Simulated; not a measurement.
# Magnetic state of Mn3SnN from several starts, part 2 of 2

A self-consistent run ends on one state, which hangs on the start. Several orders of Mn3SnN are therefore started and their energies compared.

Plane-wave spin-polarised DFT; first run at PBEsol; each input names its own settings.

So far, largest site moment (μB): step 2 (order 1, typed as ferro +++) 2.40; step 3 (ferrimagnetic, start moments [3.5, 3.5, -3.5, 0.0, 0.0] μB …) 2.58.

## Step 4: Start 3: antiferro q=(0,0,1/2) +−+−+− (continued)

Level of this step: PBEsol; plane-wave spin-polarised DFT, collinear, PAW, self-consistent single point; PAW set soft_1.

Site moment by atom:

```csv
atom,site moment (μB)
Mn1,2.40
Mn2,-2.40
Mn3,2.40
Mn4,-2.40
Mn5,2.38
Mn6,-2.38
Sn7,-0.03
Sn8,0.03
N9,-0.04
N10,0.04
```

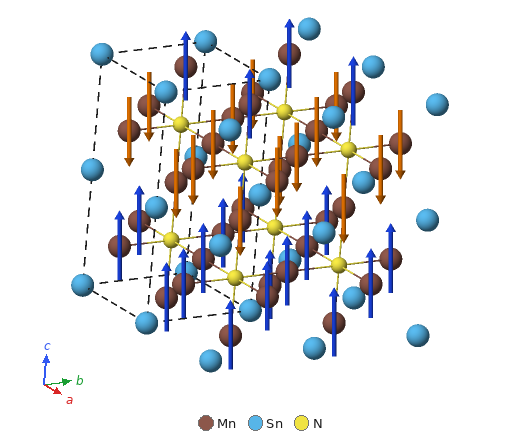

Site moment as arrows, the longest 2.40 μB. Up and down stand for the sign. Arrows give size and sign along the axis of quantisation, drawn up and down the page. The two directions have two colours. 2×2×1 cells are drawn. Some periodic images of atoms are drawn too.

The run ends antiferromagnetic, with moments up to 2.40 μB, 45.9 meV an atom below the first run in free energy.

## Step 5: Order 4, typed as antiferro q=(0,0,1/2) +−−++−

The density is converged from the given moments; the state reached depends on that start.

The cell is doubled to 10 atoms to hold this order.

The input, input.yaml:

```yaml
crystal:
  lattice:
    - [4.06, 0.0, 0.0]
    - [0.0, 4.06, 0.0]
    - [0.0, 0.0, 8.12]
  atoms:
    - { symbol: Mn, position: [0.0, 0.5, 0.25], spin: 3.5 }
    - { symbol: Mn, position: [0.0, 0.5, 0.75], spin: -3.5 }
    - { symbol: Mn, position: [0.5, 0.0, 0.25], spin: -3.5 }
    - { symbol: Mn, position: [0.5, 0.0, 0.75], spin: 3.5 }
    - { symbol: Mn, position: [0.5, 0.5, 0.0], spin: 3.5 }
    - { symbol: Mn, position: [0.5, 0.5, 0.5], spin: -3.5 }
    - { symbol: Sn, position: [0.0, 0.0, 0.0] }
    - { symbol: Sn, position: [0.0, 0.0, 0.5] }
    - { symbol: "N", position: [0.5, 0.5, 0.25] }
    - { symbol: "N", position: [0.5, 0.5, 0.75] }
magnetization:
  spin_polarized: true
kpoints:
  mp_grid: { grid: [10, 10, 5] }
hamiltonian:
  xc: pbesol
  pseudopotentials: { kind: paw, paw: { folder: soft_1 }, xc_functional: pbe }
scf:
  occupations: { method: fermi_dirac, width: 0.1 }
  lower_state_search: "off"
checkpoint:
  write: ground.run
  compress: false
  write_wavefunctions: false
  write_every: 100000
```

Command:

```console
dft run input.yaml --threads 4 --pin off --max-ram 8192MiB --backend cpu --events-out ev --progress --plain --runs-dir out
```

Numbers of over 12 decimals in the logs are rounded to 6 here.

Output:

```text
[...]
Crystal: 10 atoms, lattice volume = 133.847 Å³
Basis set: ecut = 420 eV, 2635 PW (Γ)
Bands: 90, of which v1, the nominal top of the filled ones, is band 64 counted from 1 (63 counted from 0)
Symmetry: 8 space group operations
[...]
k-points: 63 of 500 (time reversal used)
[...]
Starting moments: Σ|m| = 21 μB on 6 of 10 sites
[...]
Free energy (F): -35870.681603 eV
[...]
Internal energy: -35870.352578 eV  (E = F + TS)
E sigma→0 (E₀):  -35870.517090 eV
Entropy (-TS):   -0.329025 eV (-32.903 meV/atom)
Fermi energy:    15.617281 eV
[...]
[key lines of the parts left out:]
SCF converged after 15 iterations
Magnetization: 0.0000 μB (64.0000 up, 64.0000 down)
```

Elapsed: 32 s, on 4 threads of Arm Neoverse V1, shared host; peak memory 1.1 GiB.

The run ends antiferromagnetic, with moments up to 2.49 μB, 70.8 meV an atom below the first run in free energy.

## Step 6: Start 5: antiferro q=(1/2,1/2,1/2) +−+−+−

The density is converged from the given moments; the state reached depends on that start.

The cell is doubled to 10 atoms to hold this order.

This run holds the same structure in another cell (a 4.060 → 8.120 Å, b 4.060 → 5.742 Å, c 8.120 → 5.742 Å, α 90.0 → 60.0°, β 90.0 → 45.0°, γ 90.0 → 45.0°).

input.yaml, the sections that differ from step 5:

```yaml
crystal:
  lattice:
    - [8.12, 0.0, 0.0]
    - [4.06, 4.06, 0.0]
    - [4.06, 0.0, 4.06]
  atoms:
    - { symbol: Mn, position: [0.5, 0.5, 0.5], spin: 3.5 }
    - { symbol: Mn, position: [0.0, 0.5, 0.5], spin: -3.5 }
    - { symbol: Mn, position: [0.0, 0.0, 0.5], spin: 3.5 }
    - { symbol: Mn, position: [0.5, 0.0, 0.5], spin: -3.5 }
    - { symbol: Mn, position: [0.0, 0.5, 0.0], spin: 3.5 }
    - { symbol: Mn, position: [0.5, 0.5, 0.0], spin: -3.5 }
    - { symbol: Sn, position: [0.0, 0.0, 0.0] }
    - { symbol: Sn, position: [0.5, 0.0, 0.0] }
    - { symbol: "N", position: [0.75, 0.5, 0.5] }
    - { symbol: "N", position: [0.25, 0.5, 0.5] }
kpoints:
  mp_grid: { grid: [5, 10, 10] }
# magnetization, hamiltonian, scf, checkpoint: as in step 5
```

Output:

```text
[...]
Crystal: 10 atoms, lattice volume = 133.847 Å³
Basis set: ecut = 420 eV, 2685 PW (Γ)
Bands: 90, of which v1, the nominal top of the filled ones, is band 64 counted from 1 (63 counted from 0)
Symmetry: 12 space group operations
[...]
k-points: 58 of 500
[...]
Starting moments: Σ|m| = 21 μB on 6 of 10 sites
[...]
Free energy (F): -35870.916941 eV
[...]
Internal energy: -35870.720249 eV  (E = F + TS)
E sigma→0 (E₀):  -35870.818595 eV
Entropy (-TS):   -0.196692 eV (-19.669 meV/atom)
Fermi energy:    15.581184 eV
[...]
[key lines of the parts left out:]
SCF converged after 11 iterations
Magnetization: 0.0000 μB (64.0000 up, 64.0000 down)
```

Run time: 13 s. Hardware: 4 threads; peak memory 1.2 GiB.

The run ends antiferromagnetic, with moments up to 2.51 μB, 94.4 meV an atom below the first run in free energy.

## Step 7: The states side by side

Lowest of the starts tried; no proof of the ground state. Ranking, by row:

```csv
typed order,final state,order kept,energy over the lowest (meV an atom),energy (meV a magnetic atom),largest moment (μB),net moment (μB a cell),atoms
"antiferro q=(1/2,1/2,1/2) +-+-+-",antiferromagnetic,yes,0,0,2.515,0,10
ferri ++-,ferrimagnetic,yes,2.568,4.28,2.577,2.903,5
"antiferro q=(0,0,1/2) +--++-",antiferromagnetic,yes,23.53,39.22,2.486,0,10
"antiferro q=(0,0,1/2) +-+-+-",antiferromagnetic,yes,48.44,80.74,2.397,0,10
ferro +++,ferromagnetic,yes,94.38,157.3,2.402,7.965,5
```

## Step 8: What came out

| Property | Result |
| --- | --- |
| lowest state found | antiferromagnetic (typed antiferro q=(1/2,1/2,1/2) +−+−+−) |
| largest site moment in that state | 2.51 μB |
| net moment a cell in that state | 0 μB |
| next state | ferrimagnetic, 4.28 meV a magnetic atom higher |

Of the runs that finished, the antiferromagnetic state from the start «antiferro q=(1/2,1/2,1/2) +−+−+−» lies lowest, with moments up to 2.51 μB, 4.3 meV a magnetic atom below the next, a ferrimagnetic state. These are free energies at a smearing of 0.1 eV; extrapolated to zero width the step to the next state is 11.4 meV a magnetic atom.

What this leaves open: Only free energies at a smearing of 0.1 eV are compared; with states at the Fermi level the differences shift at zero width. Only 5 distinct collinear end states were compared; further patterns, canted and longer-period orders are not in the ranking. The cell is a database entry; whether it is the phase that this substance takes at low temperature was not checked, so the results belong to this structure alone. The program's own search for lower states was off in the run that this rests on.

[Logs and program files are shortened in this print: banners, set-up blocks, solver, clock and traceback lines can be left out without a mark of their own.]

[Logs are printed without paths, hosts, clocks, repeated set-up lines and the standing remarks that a program may print on its own settings, such as how far it seeks lower states.]

[Hosts, paths, dates, database ids (printed as entryN), source tags and the programs' standing remarks are cut or masked in the printed files.]

[Where a cell is said to come from a database of computed structures, the database is the Materials Project.]
